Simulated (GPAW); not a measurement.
**The (110) face of bcc Ba (4-atom slab): surface electronic structure**

How far below the vacuum do the levels of the (110) face of bcc Ba (4-atom slab) lie, and where along the normal do they sit? Spin–orbit coupling is left out of the bands unless a step names it.

Main program and level: GPAW 26.7.0; DFT, PBEsol, PAW datasets of GPAW, plane waves, scalar-relativistic.

## Step 1: The starting structure

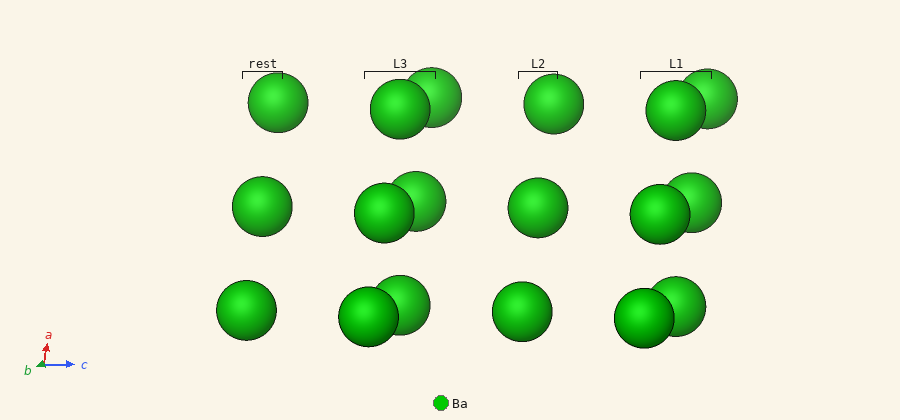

Start, viewed from the side, with the c axis across the page; barium green. 2×1×1 cells are drawn. Some periodic images of atoms are drawn too.

The cell holds 4 atoms: 4 Ba. Cell: a = 4.341 Å, b = 7.089 Å, c = 26.634 Å, α = 90.0°, β = 90.0°, γ = 144.7°. It derives from Ba. How the cell was made: stoichiometric; both faces alike. Regions: L1, 1 atom (1 Ba); L2, 1 atom (1 Ba); L3, 1 atom (1 Ba); rest, 1 atom (1 Ba). Vacuum lies along c.

Structure file:

```xyz
4
Lattice="4.3414 0.0000 0.0000 -5.7885 4.0931 0.0000 0.0000 0.0000 26.6342" Properties=species:S:1:pos:R:3
Ba    0.0000    0.0000   18.6342
Ba   -2.8943    2.0465   15.0895
Ba    0.0000    0.0000   11.5447
Ba   -2.8943    2.0465    8.0000
```

## Step 2: Relaxation

The cut or typed positions aren't at rest, and spectra shift with geometry, so the relaxation comes first. 2 atoms are held to stand for the bulk.

run.py

```python
import json
import numpy as np
from ase import Atoms
from ase.parallel import paropen
from gpaw import GPAW, PW, FermiDirac, Mixer, MixerDif, setup_paths
from ase.constraints import FixAtoms
from ase.optimize import BFGS

setup_paths.insert(0, '.')
atoms = Atoms(['Ba', 'Ba', 'Ba', 'Ba'],
              cell=[[4.341385, 0.0, 0.0], [-5.788514, 4.093097, 0.0], [0.0, 0.0, 26.634179]],
              scaled_positions=[[0.0, 0.0, 0.699634], [0.0, 0.5, 0.566545], [0.0, 0.0, 0.433455], [0.0, 0.5, 0.300366]],
              pbc=(True, True, True))
params = dict(mode=PW(420),
              xc='PBEsol',
              kpts={'size': (12, 12, 1), 'gamma': True},
              occupations=FermiDirac(0.05),
              nbands=-8,
              maxiter=200,
              txt='gs.txt',
              mixer=Mixer(0.05, 8, 80))
atoms.set_constraint(FixAtoms([1, 2]))
atoms.calc = calc = GPAW(**params)
opt = BFGS(atoms, trajectory='relax.traj', logfile='relax.log')
done = opt.run(fmax=0.03, steps=45)
atoms.get_potential_energy()
ef = calc.get_fermi_level()
nk, ns = len(calc.get_ibz_k_points()), calc.get_number_of_spins()
out = dict(free=atoms.get_potential_energy(force_consistent=True), ef=ef, nel=calc.get_number_of_electrons(), cell=atoms.cell[:], frac=atoms.get_scaled_positions(wrap=False),
           eig=[[calc.get_eigenvalues(k, s) for k in range(nk)] for s in range(ns)], forces=atoms.get_forces(apply_constraint=False), done=bool(done))
out['v'] = calc.get_electrostatic_potential().mean(axis=(0, 1))
with paropen('out.json', 'w') as f:
    json.dump(out, f, default=lambda a: a.tolist())
```

Command:

```console
> gpaw-setup -f PBEsol Ba > setup.log
> OMP_NUM_THREADS=1 mpirun -n 4 gpaw python run.py > run.log
```

Numbers of over 12 decimals in the logs are rounded to 6 here.

What it wrote:

```text
__  _  _
 | _ |_)|_||  |
 |__||  | ||/\| - 26.7.0

units:  Angstrom and eV
cores:  4
OpenMP: True

Versions:

Paths:

Git-hashes:

OMP_NUM_THREADS: 1

Environment variables:
  GPAW_CPUPY:          False
  GPAW_DEBUG:          False
  GPAW_MPI_BACKEND:    cgpaw
  GPAW_MPI_OPTIONS:    None
  GPAW_NO_C_EXTENSION: False
  GPAW_NO_GPU_MPI:     False
  GPAW_TRACE:          False
  GPAW_USE_GPUS:       False

Input parameters:
  mode=PW(ecut=420.0),
  kpts=MonkhorstPack(size=(12, 12, 1), gamma=True),
  maxiter=200,
  mixer=Pulay(name='pulay', nmaxold=8, beta=0.05, weight=80, sigma=0.015, g_ss=None),
  nbands=-8,
  occupations=Occupations(name='fermi-dirac', width=0.05, fixmagmom=False),
  xc=XC(name='PBEsol')

Diagonalizing LCAO Hamiltonian
Converting LCAO to pw mode

              Ba

         Ba

              Ba

         Ba

Atoms  # Å, Bohr magnetons
|   | symbol |         x |        y |         z |    initial magnetic moments |
|---|--------|-----------|----------|-----------|-----------------------------|
| 0 |     Ba |  0.000000 | 0.000000 | 18.634177 | ( 0.0000,  0.0000,  0.0000) |
| 1 |     Ba | -2.894257 | 2.046549 | 15.089461 | ( 0.0000,  0.0000,  0.0000) |
| 2 |     Ba |  0.000000 | 0.000000 | 11.544718 | ( 0.0000,  0.0000,  0.0000) |
| 3 |     Ba | -2.894257 | 2.046549 |  8.000002 | ( 0.0000,  0.0000,  0.0000) |

Unit cell  # Å
| periodic |         x |        y |         z |   lengths |     angles |
|----------|-----------|----------|-----------|-----------|------------|
|      yes |  4.341385 | 0.000000 |  0.000000 |  4.341385 |  90.000000 |
|      yes | -5.788514 | 4.093097 |  0.000000 |  7.089453 |  90.000000 |
|      yes |  0.000000 | 0.000000 | 26.634179 | 26.634179 | 144.735614 |

Number of symmetries: 2
Symmetry operations  # r_c * U_cc + t_c -> r_c
|   | kind |            matrix            |
|---|------|------------------------------|
| 0 |  E   |  1, 0, 0,  0, 1, 0,  0, 0, 1 |
| 1 |  C2  | -1, 0, 0,  0,-1, 0,  0, 0, 1 |

BZ-sampling:
  Number of BZ points: 144
  Number of IBZ points: 74

  Monkhorst-Pack size: [12, 12, 1]
  Monkhorst-Pack shift: [0.041667, 0.041667, 0.0]

K-points  # in reciprocal-cell coordinates
|     |                                coordinates |     weight |
|-----|--------------------------------------------|------------|
|   0 | ( -0.00000000,  -0.00000000,   0.00000000) | 0.00694444 |
|   1 | ( -0.00000000,   0.08333333,   0.00000000) | 0.01388889 |
|   2 | ( -0.00000000,   0.16666667,   0.00000000) | 0.01388889 |
|   3 | ( -0.00000000,   0.25000000,   0.00000000) | 0.01388889 |
|   4 | ( -0.00000000,   0.33333333,   0.00000000) | 0.01388889 |
|   5 | ( -0.00000000,   0.41666667,   0.00000000) | 0.01388889 |
|   6 | ( -0.00000000,   0.50000000,   0.00000000) | 0.00694444 |
|   7 | (  0.08333333,  -0.41666667,   0.00000000) | 0.01388889 |
|   8 | (  0.08333333,  -0.33333333,   0.00000000) | 0.01388889 |
|   9 | (  0.08333333,  -0.25000000,   0.00000000) | 0.01388889 |
| ... |                                            |            |
|  73 | (  0.50000000,   0.50000000,   0.00000000) | 0.00694444 |

Plane wave coefficients: 9290
Cutoff: 420.0 eV

Spin-components: 1 (collinear spins)
Bands:           28
Projectors:      24
Spin-degeneracy: 2
Datatype:        complex128

  Storage: CPU
  Wave functions: 307_750_016 bytes (76_937_504 per core)
  Projectors: 208_830_368 bytes (52_207_592 per core)

Parallelization:
  kpt:    4
  domain: 1
  band:   1

Density:
  Valence electrons: 40.0
  Components: 1
  Grid points: [ 21  35 126]
  Charge: 0.0  # |e|

Potential:
  Grid points: [ 21  35 126]

species:
  Ba:
    name:    Barium
    Z:       56.0
    valence: 10
    core:    46
    charge:  0.0  # [|e|]
    compensation charges:
      type: gauss
      rc: 0.37  # [Å]
      lmax: 2
    cutoffs:
      filter: 2.06  # [Å]
      core: 2.33  # [Å]
    projectors
    | kind |    occ | energy [eV] | rcut [Å] |
    |------|--------|-------------|----------|
    |   5s |  2.000 |     -33.673 |    1.164 |
    |   6s |  2.000 |      -3.245 |    1.164 |
    |   5p |  6.000 |     -18.749 |    1.164 |
    |    p |        |       0.000 |    1.164 |
    |    d |        |       0.000 |    1.164 |
    |    d |        |      27.211 |    1.164 |

    Using partial waves for Ba as LCAO basis

Reference energy: -884762.912108  # eV

eigensolver:
  PPCG
  Converge bands: occupied
  niter=2

density mixing:
  Pulay-Mixer
  Linear mixing parameters: 0.05
  Old densities: 8
  Fourier metric: weight=80, sigma=0.015

occupation numbers:
  Fermi-Dirac:
    width: 0.0500  # eV

poisson solver:
  ecut: 3360.0  # eV

xc functional:
  name: PBEsol with 2 nearest neighbor stencil

Initialization done in: 4.815 s

convergence criteria:
- Maximum [total energy] change in last 3 cyles: 0.0005 eV / valence electron
- Maximum integral of absolute [dens]ity change: 0.0001 electrons / valence electron
- Maximum integral of absolute [eigenst]ate change: 4e-08 eV^2 / valence electron
maximum number of iterations: 200

SCF iterations
|iter     |     time |      energy | eigst |  dens |
|---------|----------|-------------|-------|-------|
|iter:   1|       0s |   -7.063759 | +0.09 |       |
|iter:   2|      11s |   -8.057452 | -0.85 | -1.19 |
|iter:   3|      22s |   -8.226247 | -1.48 | -1.18 |
|iter:   4|      33s |   -8.077417 | -2.22 | -1.20 |
|iter:   5|      44s |   -7.705579 | -1.94 | -1.27 |
|iter:   6|      56s |   -7.697115 | -3.05 | -1.54 |
|iter:   7|      67s |   -7.650237 | -3.70 | -1.55 |
|iter:   8|      79s |   -7.599961 | -2.68 | -1.65 |
|iter:   9|      90s |   -7.596724 | -4.32 | -1.88 |
|iter:  10|     102s |   -7.584871c| -4.16 | -1.91 |
|iter:  11|     113s |   -7.581939c| -4.10 | -2.13 |
|iter:  12|     124s |   -7.582700c| -4.73 | -2.38 |
|iter:  13|     136s |   -7.582419c| -5.36 | -2.63 |
|iter:  14|     147s |   -7.582633c| -5.70 | -2.84 |
|iter:  15|     158s |   -7.582585c| -6.13 | -3.19 |
|iter:  16|     169s |   -7.582611c| -7.08 | -3.34 |
|iter:  17|     180s |   -7.582623c| -6.67 | -3.41 |
|iter:  18|     191s |   -7.582622c| -7.40c| -3.55 |
|iter:  19|     202s |   -7.582629c| -7.07 | -3.64 |
|iter:  20|     214s |   -7.582633c| -7.72c| -3.84 |
|iter:  21|     219s |   -7.582634c| -7.63c| -3.97 |
|iter:  22|     230s |   -7.582635c| -7.96c| -4.08c|

Converged in 22 steps
SCF loop duration: 241.122 s (10.960 s/step)
Energy contributions relative to reference atoms: (reference = -884762.912108)

Energy contributions:
  Kinetic:          -1.829171
  Coulomb:           8.931464
  Zero:             -0.329212
  External:          0.000000
  Xc:              -14.333800
  Entropy:          -0.043832
  Spinorbit:         0.000000
  ----------------------------
  Free energy:      -7.604551
  Extrapolated:     -7.582635

dipole moment: (-35.056379, -49.577217, 0.000003)  # |e|*Ang

Fermi level: 1.591
Eigenvalues  # (at kpt = [-0.000, -0.000, 0.000])
| band index |      eig [eV] | occ [0-2] |
|------------|---------------|-----------|
|          0 |       -27.636 |     2.000 |
|        ... |               |           |
|         12 |       -12.293 |     2.000 |
|         13 |       -12.225 |     2.000 |
|         14 |       -12.194 |     2.000 |
|         15 |       -12.192 |     2.000 |
|         16 |        -1.033 |     2.000 |
|         17 |        -0.607 |     2.000 |
|         18 |        -0.004 |     2.000 |
|         19 |         0.517 |     2.000 |
|         20 |         2.014 |     0.000 |
|         21 |         2.031 |     0.000 |
|         22 |         2.273 |     0.000 |
|         23 |         2.403 |     0.000 |
|         24 |         2.649 |     0.000 |
|         25 |         2.770 |     0.000 |
|         26 |         2.797 |     0.000 |
[...]
No gap
No difference between direct/indirect transitions

Forces  # eV/Ang
|       x |       y |        z |
|---------|---------|----------|
| 0.00000 | 0.00000 | -0.13227 |  # Ba   0
| 0.00000 | 0.00000 |  0.07416 |  # Ba   1
| 0.00000 | 0.00000 | -0.07441 |  # Ba   2
| 0.00000 | 0.00000 |  0.13247 |  # Ba   3

Force computation time: 0.658  # s

              Ba

         Ba

              Ba

         Ba

Atoms  # Å, Bohr magnetons
|   | symbol |         x |        y |         z |    initial magnetic moments |
|---|--------|-----------|----------|-----------|-----------------------------|
| 0 |     Ba |  0.000000 | 0.000000 | 18.632288 | ( 0.0000,  0.0000,  0.0000) |
| 1 |     Ba | -2.894257 | 2.046549 | 15.089461 | ( 0.0000,  0.0000,  0.0000) |
| 2 |     Ba |  0.000000 | 0.000000 | 11.544718 | ( 0.0000,  0.0000,  0.0000) |
| 3 |     Ba | -2.894257 | 2.046549 |  8.001894 | ( 0.0000,  0.0000,  0.0000) |

Unit cell  # Å
| periodic |         x |        y |         z |   lengths |     angles |
|----------|-----------|----------|-----------|-----------|------------|
|      yes |  4.341385 | 0.000000 |  0.000000 |  4.341385 |  90.000000 |
|      yes | -5.788514 | 4.093097 |  0.000000 |  7.089453 |  90.000000 |
|      yes |  0.000000 | 0.000000 | 26.634179 | 26.634179 | 144.735614 |

Initialization done in: 1.593 s

convergence criteria:
- Maximum [total energy] change in last 3 cyles: 0.0005 eV / valence electron
- Maximum integral of absolute [dens]ity change: 0.0001 electrons / valence electron
- Maximum integral of absolute [eigenst]ate change: 4e-08 eV^2 / valence electron
maximum number of iterations: 200

SCF iterations
|iter     |     time |      energy | eigst |  dens |
|---------|----------|-------------|-------|-------|
|iter:   1|     243s |   -7.583280c| -5.30 |       |
|iter:   2|     254s |   -7.583147c| -6.09 | -3.20 |
|iter:   3|     264s |   -7.583144c| -6.95 | -3.42 |
|iter:   4|     275s |   -7.583138c| -7.55c| -3.57 |
|iter:   5|     286s |   -7.583122c| -7.12 | -3.74 |
|iter:   6|     291s |   -7.583121c| -7.83c| -4.40c|

Converged in 6 steps
SCF loop duration: 58.201 s (9.700 s/step)
Energy contributions relative to reference atoms: (reference = -884762.912108)

Energy contributions:
  Kinetic:          -2.015620
  Coulomb:           9.089920
  Zero:             -0.304443
  External:          0.000000
  Xc:              -14.331064
  Entropy:          -0.043831
  Spinorbit:         0.000000
  ----------------------------
  Free energy:      -7.605037
  Extrapolated:     -7.583121

dipole moment: (-35.056449, -49.576185, 0.004906)  # |e|*Ang

Fermi level: 1.590
Eigenvalues  # (at kpt = [-0.000, -0.000, 0.000])
| band index |      eig [eV] | occ [0-2] |
|------------|---------------|-----------|
[...]
|        ... |               |           |
[...]
No gap
No difference between direct/indirect transitions

Forces  # eV/Ang
|       x |       y |        z |
|---------|---------|----------|
| 0.00000 | 0.00000 | -0.13339 |  # Ba   0
| 0.00000 | 0.00000 |  0.07606 |  # Ba   1
| 0.00000 | 0.00000 | -0.07565 |  # Ba   2
| 0.00000 | 0.00000 |  0.13315 |  # Ba   3

Force computation time: 0.641  # s

              Ba

         Ba

              Ba

         Ba

Atoms  # Å, Bohr magnetons
|   | symbol |         x |        y |         z |    initial magnetic moments |
|---|--------|-----------|----------|-----------|-----------------------------|
| 0 |     Ba |  0.000000 | 0.000000 | 18.432288 | ( 0.0000,  0.0000,  0.0000) |
| 1 |     Ba | -2.894257 | 2.046549 | 15.089461 | ( 0.0000,  0.0000,  0.0000) |
| 2 |     Ba |  0.000000 | 0.000000 | 11.544718 | ( 0.0000,  0.0000,  0.0000) |
| 3 |     Ba | -2.894257 | 2.046549 |  8.201532 | ( 0.0000,  0.0000,  0.0000) |

Unit cell  # Å
| periodic |         x |        y |         z |   lengths |     angles |
|----------|-----------|----------|-----------|-----------|------------|
|      yes |  4.341385 | 0.000000 |  0.000000 |  4.341385 |  90.000000 |
|      yes | -5.788514 | 4.093097 |  0.000000 |  7.089453 |  90.000000 |
|      yes |  0.000000 | 0.000000 | 26.634179 | 26.634179 | 144.735614 |

Initialization done in: 1.645 s

convergence criteria:
- Maximum [total energy] change in last 3 cyles: 0.0005 eV / valence electron
- Maximum integral of absolute [dens]ity change: 0.0001 electrons / valence electron
- Maximum integral of absolute [eigenst]ate change: 4e-08 eV^2 / valence electron
maximum number of iterations: 200

SCF iterations
|iter     |     time |      energy | eigst |  dens |
|---------|----------|-------------|-------|-------|
|iter:   1|     304s |   -8.211242 | -1.34 |       |
|iter:   2|     315s |   -7.772448 | -2.37 | -1.29 |
|iter:   3|     327s |   -7.703652 | -3.32 | -1.52 |
|iter:   4|     339s |   -7.616847 | -2.86 | -1.63 |
|iter:   5|     350s |   -7.612384 | -4.29 | -2.16 |
|iter:   6|     362s |   -7.606644c| -4.15 | -2.31 |
|iter:   7|     373s |   -7.605459c| -4.67 | -2.50 |
|iter:   8|     384s |   -7.606882c| -4.30 | -2.64 |
|iter:   9|     395s |   -7.605440c| -4.51 | -2.44 |
|iter:  10|     407s |   -7.605417c| -5.86 | -3.01 |
|iter:  11|     418s |   -7.605382c| -5.98 | -2.98 |
|iter:  12|     429s |   -7.605428c| -6.36 | -3.25 |
|iter:  13|     441s |   -7.605438c| -6.67 | -3.60 |
|iter:  14|     451s |   -7.605438c| -7.77c| -3.91 |
|iter:  15|     461s |   -7.605440c| -7.76c| -3.93 |
|iter:  16|     467s |   -7.605440c| -8.25c| -4.53c|

Converged in 16 steps
SCF loop duration: 173.415 s (10.838 s/step)
Energy contributions relative to reference atoms: (reference = -884762.912108)

Energy contributions:
  Kinetic:          -0.434810
  Coulomb:           8.163725
  Zero:             -0.305314
  External:          0.000000
  Xc:              -15.007117
  Entropy:          -0.043849
  Spinorbit:         0.000000
  ----------------------------
  Free energy:      -7.627365
  Extrapolated:     -7.605440

dipole moment: (-35.056476, -49.577516, -0.000734)  # |e|*Ang

Fermi level: 1.574
Eigenvalues  # (at kpt = [-0.000, -0.000, 0.000])
| band index |      eig [eV] | occ [0-2] |
|------------|---------------|-----------|
[...]
|        ... |               |           |
[...]
|         20 |         2.014 |     0.000 |
|         21 |         2.016 |     0.000 |
|         22 |         2.224 |     0.000 |
|         23 |         2.366 |     0.000 |
|         24 |         2.766 |     0.000 |
|         25 |         2.872 |     0.000 |
|         26 |         3.079 |     0.000 |
|         27 |         3.391 |     0.000 |

No gap
No difference between direct/indirect transitions

Forces  # eV/Ang
|       x |       y |        z |
|---------|---------|----------|
| 0.00000 | 0.00000 |  0.02607 |  # Ba   0
| 0.00000 | 0.00000 | -0.08799 |  # Ba   1
| 0.00000 | 0.00000 |  0.08680 |  # Ba   2
| 0.00000 | 0.00000 | -0.02445 |  # Ba   3

Force computation time: 0.642  # s
```

Wall time 8.1 min (4 MPI ranks of Intel Xeon Platinum 8259CL at 2.50GHz (Skylake/Cascade Lake), shared host).

Step by step:

```csv
step,energy less that of the first step (eV),largest force (eV/Å)
1,0.0000,0.1325
2,-0.0005,0.1334
3,-0.0228,0.0261
```

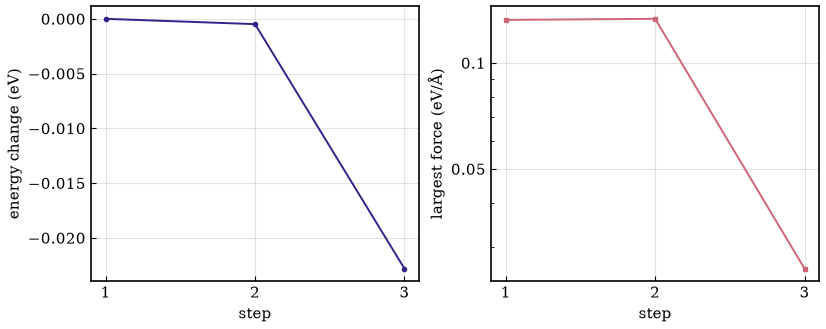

Energy and largest force along the relaxation.

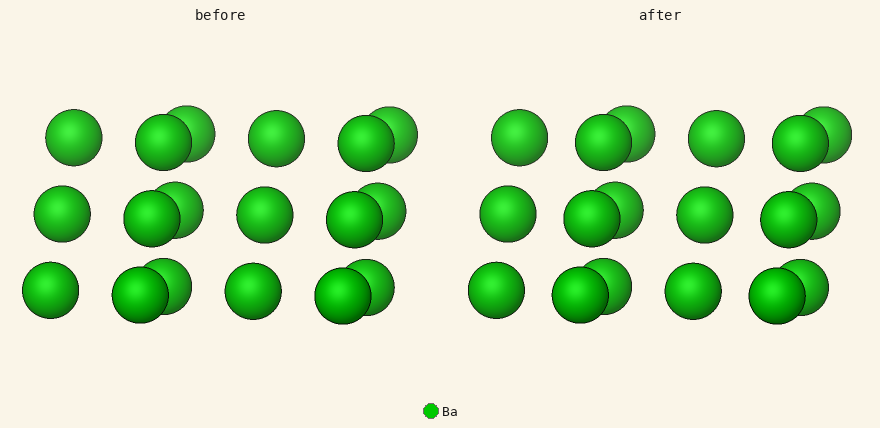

The structure before and after the relaxation, drawn at the same scale.

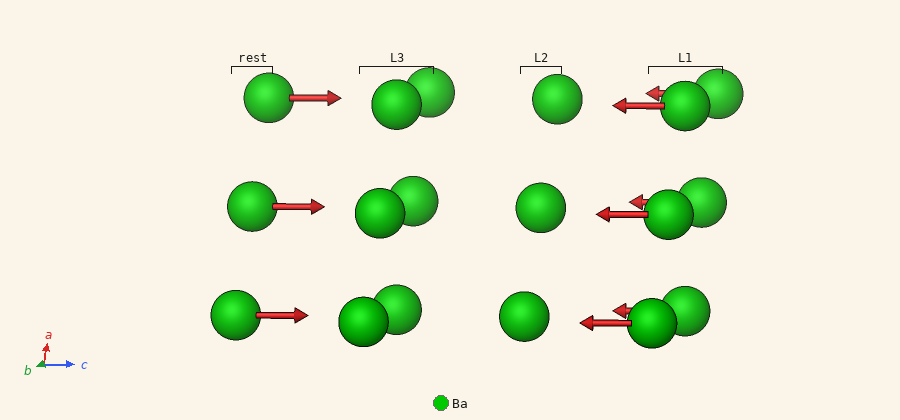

Displacements in the relaxation, exaggerated; the longest in the cell stands for 0.20 Å. 2×1×1 cells are drawn. Some periodic images of atoms are drawn too.

The atoms that moved most (Å):

```csv
atom,dx,dy,dz,length
Ba1,0.000,0.000,-0.202,0.202
Ba4,0.000,0.000,0.202,0.202
```

The relaxed structure:

```cif
data_structure
_symmetry_space_group_name_H-M 'P 1'
_symmetry_Int_Tables_number 1
_cell_length_a 4.3414
_cell_length_b 7.0895
_cell_length_c 26.6342
_cell_angle_alpha 90.000
_cell_angle_beta 90.000
_cell_angle_gamma 144.736
_cell_volume 473.28
loop_
_atom_site_label
_atom_site_type_symbol
_atom_site_fract_x
_atom_site_fract_y
_atom_site_fract_z
_atom_site_occupancy
Ba1 Ba 0.00000 0.00000 0.69205 1
Ba2 Ba 0.00000 0.50000 0.56654 1
Ba3 Ba 0.00000 0.00000 0.43345 1
Ba4 Ba 0.00000 0.50000 0.30793 1
```

Numbers from this step:

| Item | Value |
| --- | --- |
| free energy | -7.627 eV |
| Fermi energy | 1.574 eV |
| work function, upper face | 2.434 eV |
| work function, lower face | 2.434 eV |

The relaxation ends 5.7 meV an atom lower, with a reported largest force of 0.026 eV/Å.

(Continued in part 2 of 3.)

[Logs are printed without paths, hosts, clocks, repeated set-up lines and the standing remarks that a program may print on its own settings, such as how far it seeks lower states.]

[Hosts, paths, dates, database ids (printed as entryN), source tags and the programs' standing remarks are cut or masked in the printed files.]

[Maps of the electrostatic potential energy from the unnamed code leave out the sawtooth potential of an applied field or a dipole correction, so their vacuum need not be flat; work functions include it.]
